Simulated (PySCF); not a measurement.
# methylamine (CH5N): core binding energies at several levels of theory

Aim: compute the core binding energies of methylamine (CH5N) (`CN`) at several levels, and see how far they spread and what each costs.

Programs: PySCF 2.14.0, with density-fitted response routines of our own. Each step states its level of theory. These are calculated values for one molecule in the gas phase, unless marked as measured. Atoms are numbered from 0 throughout.

**Measured values to compare with.**

Qian, Crumlin, Prendergast, Phys. Chem. Chem. Phys. 2022, 24, 2243 reports, for the gas: N1s binding energy of N1 405.1 eV.

The results are compared with them further down.

## (1) The starting structure

7 atoms, charge 0, multiplicity 1; geometry from: GFN2-xTB. The atoms were then displaced at random by about 0.01 Å, so the start is not that level's minimum.

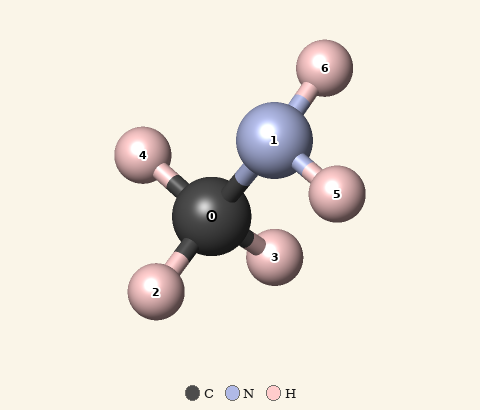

The starting geometry (carbon dark grey, nitrogen light blue, hydrogen pink), atoms numbered.

## (2) Relaxing the molecule at PBE0-D3(BJ)/def2-SVP

The job: settings as JSON, then the geometry in Å.

```
{"job": {"xc": "PBE0", "basis": "def2-SVP", "d3": "d3bj", "grid": 1, "shake": 0.01, "kind": "geom"}, "charge": 0, "multiplicity": 1}
C     -0.551360     0.014310     0.002670
N      0.847110     0.102290     0.273180
H     -1.083680    -0.471630     0.818150
H     -0.797220    -0.482390    -0.936470
H     -0.963740     1.049170    -0.070840
H      1.238340    -0.822740     0.342460
H      1.344500     0.581890    -0.479070
```

Run with:

```
$ OMP_NUM_THREADS=1 python probes_run.py task.json out
```

One launch serves the whole session: the jobs run in the order shown.

Log:

```text
step   0  E = -95.66752800  max force = 0.024430
step   1  E = -95.66884332  max force = 0.002896
step   2  E = -95.66885691  max force = 0.000262
optimisation converged
```

Run time: 2 s. Hardware: 1 thread of Intel Xeon Platinum 8488C, shared host; peak memory 0.27 GiB.

The steps of the relaxation:

| step | energy from step 0 (eV) | largest force component (eV/Å) |
| --- | --- | --- |
| 0 | 0.0000 | 1.2562 |
| 1 | -0.0358 | 0.1489 |
| 2 | -0.0362 | 0.0135 |

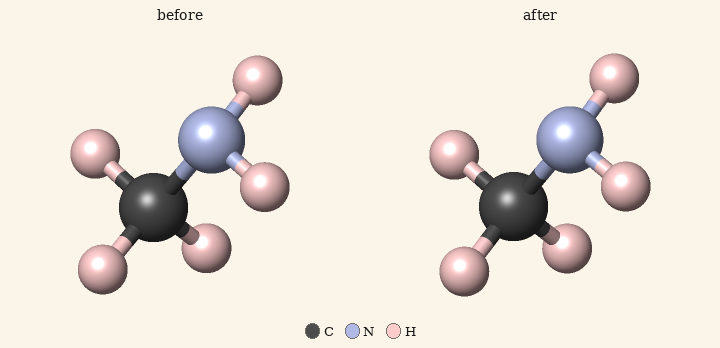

The geometry before (left) and after (right).

Close pairs (by a distance rule), those that changed most:

| bond | before (Å) | after (Å) | change (Å) |
| --- | --- | --- | --- |
| C0–H3 | 1.090 | 1.111 | +0.021 |
| C0–N1 | 1.427 | 1.446 | +0.019 |
| C0–H4 | 1.116 | 1.102 | -0.015 |
| C0–H2 | 1.088 | 1.102 | +0.014 |
| N1–H5 | 1.007 | 1.018 | +0.011 |
| N1–H6 | 1.021 | 1.018 | -0.004 |

The final coordinates are the input of the step that follows.

| at the end point | value |
| --- | --- |
| point group (found at 0.08 Å tolerance) | Cs |
| rotational constants (GHz, main isotopes) | 103.0, 23.047, 22.145 |
| dipole moment (D) | 1.34 |

## (3) X-ray photoelectron lines: SCAN, X2C

The job: settings as JSON, then the geometry in Å.

```
{"job": {"kind": "xps"}, "charge": 0, "multiplicity": 1}
C     -0.584976     0.021548    -0.019822
N      0.822106     0.096016     0.306194
H     -1.127983    -0.502488     0.783193
H     -0.842753    -0.487565    -0.973098
H     -1.009772     1.036977    -0.070119
H      1.229404    -0.835767     0.343122
H      1.330176     0.596873    -0.419535
```

Level: delta-SCF UKS SCAN, pcX-2 on the ionised atom, pcseg-1 elsewhere, spin-free X2C.

Log:

```text
ground state, core basis on atom 0 (C), 84 functions
  cycle   1  E = -95.80695736  |g| = 4.19e-01
  cycle   2  E = -95.76508914  |g| = 5.91e-01
  cycle   3  E = -95.84810497  |g| = 4.07e-02
  cycle   4  E = -95.84839925  |g| = 1.82e-02
  cycle   5  E = -95.84846464  |g| = 6.61e-03
  cycle   6  E = -95.84847349  |g| = 4.20e-04
  E(ground) = -95.85167132 Eh
hole in C 1s of atom 0
  cycle   1  E = -84.59215862  |g| = 1.50e+00
  cycle   2  E = -84.05245332  |g| = 1.74e+00
  cycle   3  E = -85.09654125  |g| = 3.16e-01
  cycle   4  E = -85.12777527  |g| = 1.23e-01
  cycle   5  E = -85.13355949  |g| = 3.84e-02
  cycle   6  E = -85.13419169  |g| = 6.55e-03
  cycle   7  E = -85.13422574  |g| = 2.55e-03
  cycle   8  E = -85.13423285  |g| = 1.21e-03
  cycle   9  E = -85.13423565  |g| = 1.90e-04
  E(ion) = -85.13697311 Eh   <S^2> = 0.7707   hole on atom = 1.000   binding energy = 291.562 eV
ground state, core basis on atom 1 (N), 84 functions
  cycle   1  E = -95.86139222  |g| = 7.59e-02
  cycle   2  E = -95.86131062  |g| = 3.17e-02
  cycle   3  E = -95.86129604  |g| = 3.31e-02
  cycle   4  E = -95.86151199  |g| = 2.23e-03
  cycle   5  E = -95.86151363  |g| = 5.10e-04
  cycle   6  E = -95.86151365  |g| = 3.98e-05
  E(ground) = -95.86406936 Eh
hole in N 1s of atom 1
  cycle   1  E = -80.29624444  |g| = 1.85e+00
  cycle   2  E = -79.82424384  |g| = 1.97e+00
  cycle   3  E = -80.93968706  |g| = 3.34e-01
  cycle   4  E = -80.97204566  |g| = 4.74e-02
  cycle   5  E = -80.97271244  |g| = 2.59e-02
  cycle   6  E = -80.97303727  |g| = 5.88e-03
  cycle   7  E = -80.97305568  |g| = 1.32e-03
  cycle   8  E = -80.97305719  |g| = 4.67e-04
  E(ion) = -80.97468790 Eh   <S^2> = 0.7647   hole on atom = 1.000   binding energy = 405.161 eV
```

Run time: 3.2 s. Hardware: 1 thread of Intel Xeon Platinum 8488C, shared host; peak memory 0.31 GiB.

Binding energies by hole, beside the orbital energy of the ground state; the difference holds orbital relaxation and, for a density functional, its self-interaction error:

| hole | stands for | environment | ΔSCF (eV) | −ε (eV) | ⟨S²⟩ | measured (eV) |
| --- | --- | --- | --- | --- | --- | --- |
| C1s on C0 | C0 | methyl carbon bonded to N | 291.56 | 274.0 | 0.771 | – |
| N1s on N1 | N1 | amine nitrogen | 405.16 | 385.4 | 0.765 | 405.10 |

Measured: gas; Qian, Crumlin, Prendergast, Phys. Chem. Chem. Phys. 2022, 24, 2243.

## (4) Core holes by ΔSCF: r2SCAN, X2C

The job, as its differences from that of step 3:

```diff
@@ -1,2 +1,2 @@
-{"job": {"kind": "xps"}, "charge": 0, "multiplicity": 1}
+{"job": {"kind": "xps", "xc": "r2SCAN"}, "charge": 0, "multiplicity": 1}
 C     -0.584976     0.021548    -0.019822
```

Level: delta-SCF UKS r2SCAN, pcX-2 on the ionised atom, pcseg-1 elsewhere, spin-free X2C.

Log:

```text
ground state, core basis on atom 0 (C), 84 functions
  cycle   1  E = -95.80205878  |g| = 3.78e-01
  cycle   2  E = -95.76715820  |g| = 5.44e-01
  cycle   3  E = -95.83649617  |g| = 3.99e-02
  cycle   4  E = -95.83677331  |g| = 1.79e-02
  cycle   5  E = -95.83683840  |g| = 4.49e-03
  cycle   6  E = -95.83684330  |g| = 3.08e-04
  E(ground) = -95.83704904 Eh
hole in C 1s of atom 0
  cycle   1  E = -84.58905743  |g| = 1.50e+00
  cycle   2  E = -84.04301086  |g| = 1.74e+00
  cycle   3  E = -85.08654676  |g| = 3.07e-01
  cycle   4  E = -85.11786407  |g| = 1.23e-01
  cycle   5  E = -85.12391844  |g| = 3.13e-02
  cycle   6  E = -85.12435802  |g| = 4.59e-03
  cycle   7  E = -85.12437239  |g| = 1.31e-03
  cycle   8  E = -85.12437478  |g| = 5.90e-04
  cycle   9  E = -85.12437546  |g| = 7.60e-05
  E(ion) = -85.12453905 Eh   <S^2> = 0.7660   hole on atom = 1.000   binding energy = 291.502 eV
ground state, core basis on atom 1 (N), 84 functions
  cycle   1  E = -95.84943478  |g| = 7.91e-02
  cycle   2  E = -95.84941859  |g| = 1.96e-02
  cycle   3  E = -95.84937489  |g| = 2.42e-02
  cycle   4  E = -95.84950063  |g| = 1.88e-03
  cycle   5  E = -95.84950103  |g| = 4.18e-04
  E(ground) = -95.84970013 Eh
hole in N 1s of atom 1
  cycle   1  E = -80.29196748  |g| = 1.85e+00
  cycle   2  E = -79.79313011  |g| = 1.98e+00
  cycle   3  E = -80.92874891  |g| = 3.14e-01
  cycle   4  E = -80.95947605  |g| = 4.96e-02
  cycle   5  E = -80.96033181  |g| = 2.06e-02
  cycle   6  E = -80.96053091  |g| = 5.44e-03
  cycle   7  E = -80.96054571  |g| = 9.80e-04
  cycle   8  E = -80.96054679  |g| = 4.63e-04
  E(ion) = -80.96058142 Eh   <S^2> = 0.7627   hole on atom = 1.000   binding energy = 405.154 eV
```

Run time: 3.2 s. Hardware: 1 thread of Intel Xeon Platinum 8488C, shared host; peak memory 0.31 GiB.

Binding energies by hole, beside the orbital energy of the ground state; the difference holds orbital relaxation and, for a density functional, its self-interaction error:

| hole | stands for | environment | ΔSCF (eV) | −ε (eV) | ⟨S²⟩ | measured (eV) |
| --- | --- | --- | --- | --- | --- | --- |
| C1s on C0 | C0 | methyl carbon bonded to N | 291.50 | 273.5 | 0.766 | – |
| N1s on N1 | N1 | amine nitrogen | 405.15 | 385.0 | 0.763 | 405.10 |

Measured: gas; Qian, Crumlin, Prendergast, Phys. Chem. Chem. Phys. 2022, 24, 2243.

## (5) X-ray photoelectron lines: B3LYP, X2C

The job, as its differences from that of step 4:

```diff
@@ -1,2 +1,2 @@
-{"job": {"kind": "xps", "xc": "r2SCAN"}, "charge": 0, "multiplicity": 1}
+{"job": {"kind": "xps", "xc": "B3LYP"}, "charge": 0, "multiplicity": 1}
 C     -0.584976     0.021548    -0.019822
```

With the program's defaults for keys left out, this is: delta-SCF UKS B3LYP, pcX-2 on the ionised atom, pcseg-1 elsewhere, spin-free X2C.

Log:

```text
ground state, core basis on atom 0 (C), 84 functions
  cycle   1  E = -95.87593993  |g| = 3.50e-01
  cycle   2  E = -95.85664114  |g| = 4.62e-01
  cycle   3  E = -95.90520714  |g| = 3.41e-02
  cycle   4  E = -95.90540232  |g| = 1.47e-02
  cycle   5  E = -95.90544516  |g| = 3.90e-03
  cycle   6  E = -95.90544864  |g| = 2.55e-04
  E(ground) = -95.90545661 Eh
hole in C 1s of atom 0
  cycle   1  E = -84.65095797  |g| = 1.50e+00
  cycle   2  E = -84.22745921  |g| = 1.67e+00
  cycle   3  E = -85.15967705  |g| = 2.64e-01
  cycle   4  E = -85.18279235  |g| = 9.67e-02
  cycle   5  E = -85.18649173  |g| = 2.18e-02
  cycle   6  E = -85.18670754  |g| = 2.77e-03
  cycle   7  E = -85.18671472  |g| = 9.80e-04
  cycle   8  E = -85.18671604  |g| = 3.11e-04
  E(ion) = -85.18673076 Eh   <S^2> = 0.7603   hole on atom = 1.000   binding energy = 291.671 eV
ground state, core basis on atom 1 (N), 84 functions
  cycle   1  E = -95.91836535  |g| = 5.20e-02
  cycle   2  E = -95.91838578  |g| = 6.96e-03
  cycle   3  E = -95.91838247  |g| = 7.89e-03
  cycle   4  E = -95.91839570  |g| = 8.06e-04
  cycle   5  E = -95.91839592  |g| = 2.82e-04
  E(ground) = -95.91838292 Eh
hole in N 1s of atom 1
  cycle   1  E = -80.36031904  |g| = 1.86e+00
  cycle   2  E = -79.96269054  |g| = 1.93e+00
  cycle   3  E = -81.00443208  |g| = 2.79e-01
  cycle   4  E = -81.02828163  |g| = 4.31e-02
  cycle   5  E = -81.02892553  |g| = 1.61e-02
  cycle   6  E = -81.02905445  |g| = 2.87e-03
  cycle   7  E = -81.02905981  |g| = 7.40e-04
  cycle   8  E = -81.02906033  |g| = 2.48e-04
  E(ion) = -81.02904096 Eh   <S^2> = 0.7586   hole on atom = 1.000   binding energy = 405.160 eV
```

Wall time 2.8 s (1 thread of Intel Xeon Platinum 8488C, shared host); peak memory 0.33 GiB.

Binding energies by hole, beside the orbital energy of the ground state; the difference holds orbital relaxation and, for a density functional, its self-interaction error:

| hole | stands for | environment | ΔSCF (eV) | −ε (eV) | ⟨S²⟩ | measured (eV) |
| --- | --- | --- | --- | --- | --- | --- |
| C1s on C0 | C0 | methyl carbon bonded to N | 291.67 | 277.3 | 0.760 | – |
| N1s on N1 | N1 | amine nitrogen | 405.16 | 389.2 | 0.759 | 405.10 |

Measured: gas; Qian, Crumlin, Prendergast, Phys. Chem. Chem. Phys. 2022, 24, 2243.

## (6) X-ray photoelectron lines: PBE0, X2C

The job, as its differences from that of step 5:

```diff
@@ -1,2 +1,2 @@
-{"job": {"kind": "xps", "xc": "B3LYP"}, "charge": 0, "multiplicity": 1}
+{"job": {"kind": "xps", "xc": "PBE0"}, "charge": 0, "multiplicity": 1}
 C     -0.584976     0.021548    -0.019822
```

Level: delta-SCF UKS PBE0, pcX-2 on the ionised atom, pcseg-1 elsewhere, spin-free X2C.

Log:

```text
ground state, core basis on atom 0 (C), 84 functions
  cycle   1  E = -95.75969862  |g| = 3.08e-01
  cycle   2  E = -95.75233073  |g| = 3.65e-01
  cycle   3  E = -95.78231276  |g| = 2.98e-02
  cycle   4  E = -95.78247066  |g| = 1.10e-02
  cycle   5  E = -95.78249455  |g| = 3.19e-03
  cycle   6  E = -95.78249668  |g| = 2.51e-04
  E(ground) = -95.78251555 Eh
hole in C 1s of atom 0
  cycle   1  E = -84.55134266  |g| = 1.50e+00
  cycle   2  E = -84.25677977  |g| = 1.55e+00
  cycle   3  E = -85.06133754  |g| = 2.51e-01
  cycle   4  E = -85.08308119  |g| = 8.32e-02
  cycle   5  E = -85.08583232  |g| = 1.86e-02
  cycle   6  E = -85.08599599  |g| = 2.86e-03
  cycle   7  E = -85.08600565  |g| = 1.11e-03
  cycle   8  E = -85.08600776  |g| = 2.99e-04
  E(ion) = -85.08603076 Eh   <S^2> = 0.7635   hole on atom = 1.000   binding energy = 291.066 eV
ground state, core basis on atom 1 (N), 84 functions
  cycle   1  E = -95.79555143  |g| = 7.24e-02
  cycle   2  E = -95.79557103  |g| = 1.09e-02
  cycle   3  E = -95.79556744  |g| = 1.17e-02
  cycle   4  E = -95.79559677  |g| = 7.84e-04
  cycle   5  E = -95.79559749  |g| = 2.32e-04
  E(ground) = -95.79559311 Eh
hole in N 1s of atom 1
  cycle   1  E = -80.25519799  |g| = 1.86e+00
  cycle   2  E = -79.98151599  |g| = 1.81e+00
  cycle   3  E = -80.90297955  |g| = 2.62e-01
  cycle   4  E = -80.92436770  |g| = 3.86e-02
  cycle   5  E = -80.92490590  |g| = 1.34e-02
  cycle   6  E = -80.92499676  |g| = 2.79e-03
  cycle   7  E = -80.92500323  |g| = 8.43e-04
  cycle   8  E = -80.92500386  |g| = 2.33e-04
  E(ion) = -80.92498933 Eh   <S^2> = 0.7606   hole on atom = 1.000   binding energy = 404.650 eV
```

It took 2.6 s on 1 thread of Intel Xeon Platinum 8488C, shared host; peak memory 0.33 GiB.

The holes in one table. −ε is the ground-state orbital energy:

| hole | stands for | environment | ΔSCF (eV) | −ε (eV) | ⟨S²⟩ | measured (eV) |
| --- | --- | --- | --- | --- | --- | --- |
| C1s on C0 | C0 | methyl carbon bonded to N | 291.07 | 278.6 | 0.763 | – |
| N1s on N1 | N1 | amine nitrogen | 404.65 | 391.0 | 0.761 | 405.10 |

Measured: gas; Qian, Crumlin, Prendergast, Phys. Chem. Chem. Phys. 2022, 24, 2243.

## (7) Core-electron binding energies: PBE, X2C

The job, as its differences from that of step 6:

```diff
@@ -1,2 +1,2 @@
-{"job": {"kind": "xps", "xc": "PBE0"}, "charge": 0, "multiplicity": 1}
+{"job": {"kind": "xps", "xc": "PBE"}, "charge": 0, "multiplicity": 1}
 C     -0.584976     0.021548    -0.019822
```

Level: delta-SCF UKS PBE, pcX-2 on the ionised atom, pcseg-1 elsewhere, spin-free X2C.

Log:

```text
ground state, core basis on atom 0 (C), 84 functions
  cycle   1  E = -95.72393187  |g| = 4.28e-01
  cycle   2  E = -95.64607375  |g| = 7.17e-01
  cycle   3  E = -95.76937272  |g| = 5.19e-02
  cycle   4  E = -95.76981495  |g| = 2.69e-02
  cycle   5  E = -95.76996267  |g| = 5.39e-03
  cycle   6  E = -95.76997007  |g| = 3.74e-04
  E(ground) = -95.76998991 Eh
hole in C 1s of atom 0
  cycle   1  E = -84.55168246  |g| = 1.51e+00
  cycle   2  E = -83.72227158  |g| = 1.96e+00
  cycle   3  E = -85.04010756  |g| = 3.43e-01
  cycle   4  E = -85.07629927  |g| = 1.61e-01
  cycle   5  E = -85.08638532  |g| = 4.50e-02
  cycle   6  E = -85.08727534  |g| = 4.37e-03
  cycle   7  E = -85.08728405  |g| = 1.03e-03
  cycle   8  E = -85.08728495  |g| = 2.27e-04
  E(ion) = -85.08731173 Eh   <S^2> = 0.7608   hole on atom = 1.000   binding energy = 290.690 eV
ground state, core basis on atom 1 (N), 84 functions
  cycle   1  E = -95.78325797  |g| = 9.00e-02
  cycle   2  E = -95.78326142  |g| = 1.11e-02
  cycle   3  E = -95.78323342  |g| = 1.53e-02
  cycle   4  E = -95.78328951  |g| = 1.23e-03
  cycle   5  E = -95.78328983  |g| = 3.81e-04
  E(ground) = -95.78327958 Eh
hole in N 1s of atom 1
  cycle   1  E = -80.25425111  |g| = 1.87e+00
  cycle   2  E = -79.49398472  |g| = 2.20e+00
  cycle   3  E = -80.88106841  |g| = 3.62e-01
  cycle   4  E = -80.92207269  |g| = 7.11e-02
  cycle   5  E = -80.92376320  |g| = 2.66e-02
  cycle   6  E = -80.92409899  |g| = 5.49e-03
  cycle   7  E = -80.92411216  |g| = 7.75e-04
  cycle   8  E = -80.92411200  |g| = 2.07e-04
  E(ion) = -80.92408995 Eh   <S^2> = 0.7585   hole on atom = 1.000   binding energy = 404.339 eV
```

Run time: 2.1 s. Hardware: 1 thread of Intel Xeon Platinum 8488C, shared host; peak memory 0.33 GiB.

Binding energies by hole, beside the orbital energy of the ground state; the difference holds orbital relaxation and, for a density functional, its self-interaction error:

| hole | stands for | environment | ΔSCF (eV) | −ε (eV) | ⟨S²⟩ | measured (eV) |
| --- | --- | --- | --- | --- | --- | --- |
| C1s on C0 | C0 | methyl carbon bonded to N | 290.69 | 269.4 | 0.761 | – |
| N1s on N1 | N1 | amine nitrogen | 404.34 | 380.2 | 0.759 | 405.10 |

Measured: gas; Qian, Crumlin, Prendergast, Phys. Chem. Chem. Phys. 2022, 24, 2243.

## (8) Core holes by ΔSCF: TPSS, X2C

The job, as its differences from that of step 7:

```diff
@@ -1,2 +1,2 @@
-{"job": {"kind": "xps", "xc": "PBE"}, "charge": 0, "multiplicity": 1}
+{"job": {"kind": "xps", "xc": "TPSS"}, "charge": 0, "multiplicity": 1}
 C     -0.584976     0.021548    -0.019822
```

Method: delta-SCF UKS TPSS, pcX-2 on the ionised atom, pcseg-1 elsewhere, spin-free X2C.

Log:

```text
ground state, core basis on atom 0 (C), 84 functions
  cycle   1  E = -95.87357081  |g| = 4.05e-01
  cycle   2  E = -95.82188813  |g| = 6.19e-01
  cycle   3  E = -95.91330459  |g| = 5.00e-02
  cycle   4  E = -95.91371840  |g| = 2.43e-02
  cycle   5  E = -95.91384079  |g| = 6.19e-03
  cycle   6  E = -95.91384938  |g| = 3.55e-04
  E(ground) = -95.91385157 Eh
hole in C 1s of atom 0
  cycle   1  E = -84.65909208  |g| = 1.51e+00
  cycle   2  E = -83.95819138  |g| = 1.89e+00
  cycle   3  E = -85.15982766  |g| = 3.19e-01
  cycle   4  E = -85.19124291  |g| = 1.47e-01
  cycle   5  E = -85.19997773  |g| = 3.78e-02
  cycle   6  E = -85.20061832  |g| = 4.61e-03
  cycle   7  E = -85.20063122  |g| = 1.35e-03
  cycle   8  E = -85.20063330  |g| = 5.15e-04
  cycle   9  E = -85.20063376  |g| = 8.07e-05
  E(ion) = -85.20061990 Eh   <S^2> = 0.7627   hole on atom = 1.000   binding energy = 291.522 eV
ground state, core basis on atom 1 (N), 84 functions
  cycle   1  E = -95.92686914  |g| = 5.54e-01
  cycle   2  E = -95.92688071  |g| = 1.69e-02
  cycle   3  E = -95.92683618  |g| = 1.88e-02
  cycle   4  E = -95.92690906  |g| = 1.67e-03
  cycle   5  E = -95.92690912  |g| = 5.58e-04
  cycle   6  E = -95.92690933  |g| = 7.33e-05
  E(ground) = -95.92689342 Eh
hole in N 1s of atom 1
  cycle   1  E = -80.36639563  |g| = 1.87e+00
  cycle   2  E = -79.71982135  |g| = 2.13e+00
  cycle   3  E = -81.00281479  |g| = 3.38e-01
  cycle   4  E = -81.03826997  |g| = 6.51e-02
  cycle   5  E = -81.03971388  |g| = 2.41e-02
  cycle   6  E = -81.04000021  |g| = 4.71e-03
  cycle   7  E = -81.04001055  |g| = 8.19e-04
  cycle   8  E = -81.04001115  |g| = 3.16e-04
  E(ion) = -81.03997776 Eh   <S^2> = 0.7592   hole on atom = 1.000   binding energy = 405.094 eV
```

Wall time 3.6 s (1 thread of Intel Xeon Platinum 8488C, shared host); peak memory 0.33 GiB.

Binding energies by hole, beside the orbital energy of the ground state; the difference holds orbital relaxation and, for a density functional, its self-interaction error:

| hole | stands for | environment | ΔSCF (eV) | −ε (eV) | ⟨S²⟩ | measured (eV) |
| --- | --- | --- | --- | --- | --- | --- |
| C1s on C0 | C0 | methyl carbon bonded to N | 291.52 | 272.3 | 0.763 | – |
| N1s on N1 | N1 | amine nitrogen | 405.09 | 383.3 | 0.759 | 405.10 |

Measured: gas; Qian, Crumlin, Prendergast, Phys. Chem. Chem. Phys. 2022, 24, 2243.

## (9) Core-electron binding energies: HF, X2C

The job, as its differences from that of step 8:

```diff
@@ -1,2 +1,2 @@
-{"job": {"kind": "xps", "xc": "TPSS"}, "charge": 0, "multiplicity": 1}
+{"job": {"kind": "xps", "xc": "HF"}, "charge": 0, "multiplicity": 1}
 C     -0.584976     0.021548    -0.019822
```

Level: delta-SCF UKS HF, pcX-2 on the ionised atom, pcseg-1 elsewhere, spin-free X2C.

Log:

```text
ground state, core basis on atom 0 (C), 84 functions
  cycle   1  E = -95.23455491  |g| = 2.71e-01
  cycle   2  E = -95.25473514  |g| = 7.65e-02
  cycle   3  E = -95.25624140  |g| = 2.76e-02
  cycle   4  E = -95.25645989  |g| = 5.45e-03
  cycle   5  E = -95.25647190  |g| = 1.62e-03
  cycle   6  E = -95.25647348  |g| = 6.02e-04
  cycle   7  E = -95.25647376  |g| = 1.81e-04
  E(ground) = -95.25647376 Eh
hole in C 1s of atom 0
  cycle   1  E = -84.00879847  |g| = 1.48e+00
  cycle   2  E = -84.36357436  |g| = 7.43e-01
  cycle   3  E = -84.53982292  |g| = 1.04e-01
  cycle   4  E = -84.54429388  |g| = 2.45e-02
  cycle   5  E = -84.54486835  |g| = 1.61e-02
  cycle   6  E = -84.54535332  |g| = 8.89e-03
  cycle   7  E = -84.54557871  |g| = 2.17e-03
  cycle   8  E = -84.54558977  |g| = 5.50e-04
  cycle   9  E = -84.54559031  |g| = 2.40e-04
  E(ion) = -84.54559031 Eh   <S^2> = 0.7901   hole on atom = 1.000   binding energy = 291.458 eV
ground state, core basis on atom 1 (N), 84 functions
  cycle   1  E = -95.26905012  |g| = 2.98e-02
  cycle   2  E = -95.26916441  |g| = 4.76e-03
  cycle   3  E = -95.26917343  |g| = 1.89e-03
  cycle   4  E = -95.26917473  |g| = 6.74e-04
  cycle   5  E = -95.26917499  |g| = 1.44e-04
  E(ground) = -95.26917499 Eh
hole in N 1s of atom 1
  cycle   1  E = -79.72120725  |g| = 1.83e+00
  cycle   2  E = -80.13958000  |g| = 9.78e-01
  cycle   3  E = -80.38824053  |g| = 1.07e-01
  cycle   4  E = -80.39215822  |g| = 2.14e-02
  cycle   5  E = -80.39266408  |g| = 1.25e-02
  cycle   6  E = -80.39291680  |g| = 5.28e-03
  cycle   7  E = -80.39296847  |g| = 1.50e-03
  cycle   8  E = -80.39297222  |g| = 3.90e-04
  E(ion) = -80.39297222 Eh   <S^2> = 0.7773   hole on atom = 1.000   binding energy = 404.802 eV
```

Run time: 0.99 s. Hardware: 1 thread of Intel Xeon Platinum 8488C, shared host; peak memory 0.33 GiB.

Binding energies by hole, beside the orbital energy of the ground state; the difference holds orbital relaxation and, for a density functional, its self-interaction error:

| hole | stands for | environment | ΔSCF (eV) | −ε (eV) | ⟨S²⟩ | measured (eV) |
| --- | --- | --- | --- | --- | --- | --- |
| C1s on C0 | C0 | methyl carbon bonded to N | 291.46 | 306.1 | 0.790 | – |
| N1s on N1 | N1 | amine nitrogen | 404.80 | 423.1 | 0.777 | 405.10 |

Measured: gas; Qian, Crumlin, Prendergast, Phys. Chem. Chem. Phys. 2022, 24, 2243.

[end of part 1 of 2]
